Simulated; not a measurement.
**Th$_{3}$Sb$_{4}$: density, localisation and related maps**

```
Th Sb
1.0
     9.38400    0.00000    0.00000
     0.00000    9.38400    0.00000
     0.00000    0.00000    9.38400
Th Sb
12 16
Direct
  0.37500 0.00000 0.25000
  0.87500 0.50000 0.75000
  0.25000 0.37500 0.00000
  0.75000 0.87500 0.50000
  0.12500 0.00000 0.75000
  0.62500 0.50000 0.25000
  0.75000 0.12500 0.00000
  0.25000 0.62500 0.50000
  0.00000 0.25000 0.37500
  0.50000 0.75000 0.87500
  0.00000 0.75000 0.12500
  0.50000 0.25000 0.62500
  0.07993 0.07993 0.07993
  0.57993 0.57993 0.57993
  0.32993 0.67007 0.17007
  0.82993 0.17007 0.67007
  0.92007 0.42007 0.07993
  0.42007 0.92007 0.57993
  0.17007 0.32993 0.67007
  0.67007 0.82993 0.17007
  0.07993 0.92007 0.42007
  0.57993 0.42007 0.92007
  0.32993 0.32993 0.32993
  0.82993 0.82993 0.82993
  0.42007 0.07993 0.92007
  0.92007 0.57993 0.42007
  0.67007 0.17007 0.32993
  0.17007 0.67007 0.82993
```

Space group I-43d.

Computed with an electronic-structure code, DFT, PBE, plane-wave PAW, default files, with spin-orbit coupling.

The density is the valence pseudo-density of a PAW calculation; it isn't the true density close to the nuclei.

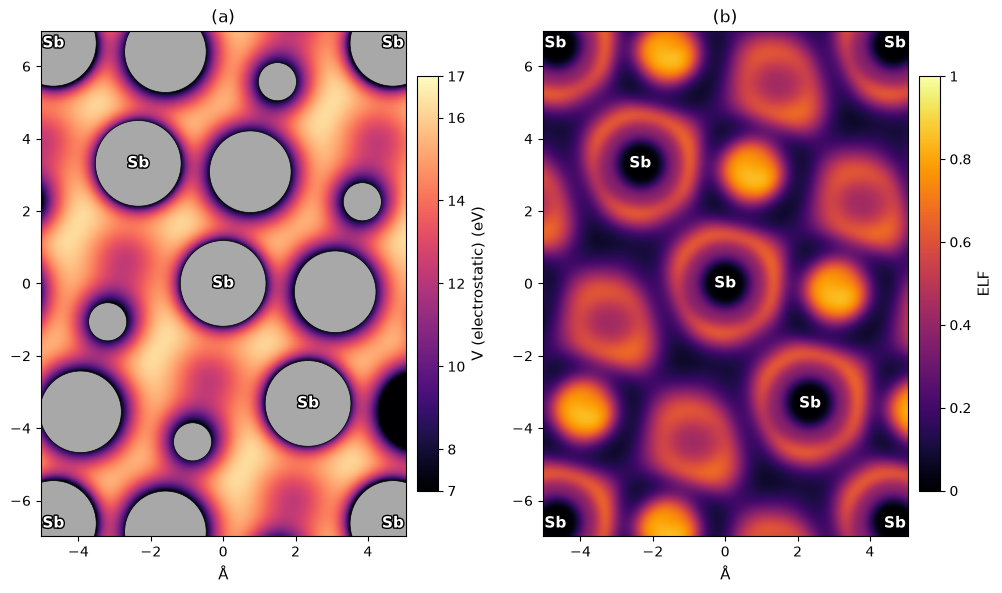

Figure 1. (a) electrostatic potential energy of an electron; (b) ELF on the (011) plane of the conventional cell. Grey discs cover the atomic cores in the potential map.

**What does the map show?**

Atoms in the plane: Sb.
Atoms just off the plane (Th, 0.8 Å away) can leave unmarked features too.
Outside the cores the potential energy rises away from the atoms and is highest about 1.9 Å from the nearest atoms; its zero is arbitrary.

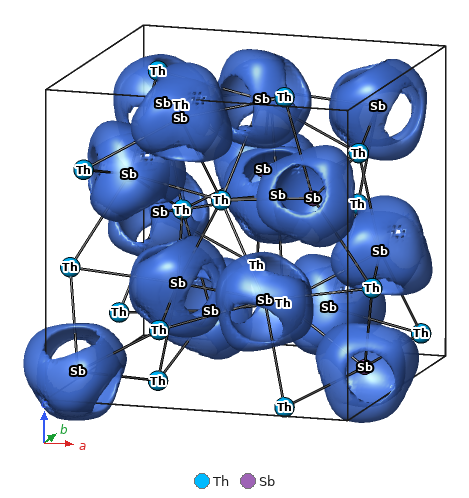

Figure 2. Isosurface of the ELF at 0.55 (blue), seen slightly off an axis. Core shells and regions of very low density are left out. Sticks mark near contacts.

**Identify the bonds, lone pairs and shells in this picture.**

At this value the surface marks out 16 regions wrapped around Sb (the valence shell of each), counted in one cell of 28 atoms. Regions shared between cells count once. Profiles from the grid: Th–Sb (3.21 Å): the ELF peaks at about 0.60 in the valence shell of Sb, 1.3 Å from its nucleus, and drops to about 0.30 between the two atoms; no localised pair shows between them. Th–Sb (3.28 Å): the ELF peaks at about 0.60 in the valence shell of Sb, 1.3 Å from its nucleus, and drops to about 0.30 between the two atoms.

**Does the calculation make it a metal, or give it a gap?**

It is gapless in this calculation (a metal or semimetal).

The run behind this (14 atoms in its input) took 8.1 min on one thread (processor not recorded). The command was `dft run input.yaml --threads 1 --pin off --max-ram 3072MiB --backend cpu --events-out ev --progress --plain --runs-dir out`. The program was a development build.
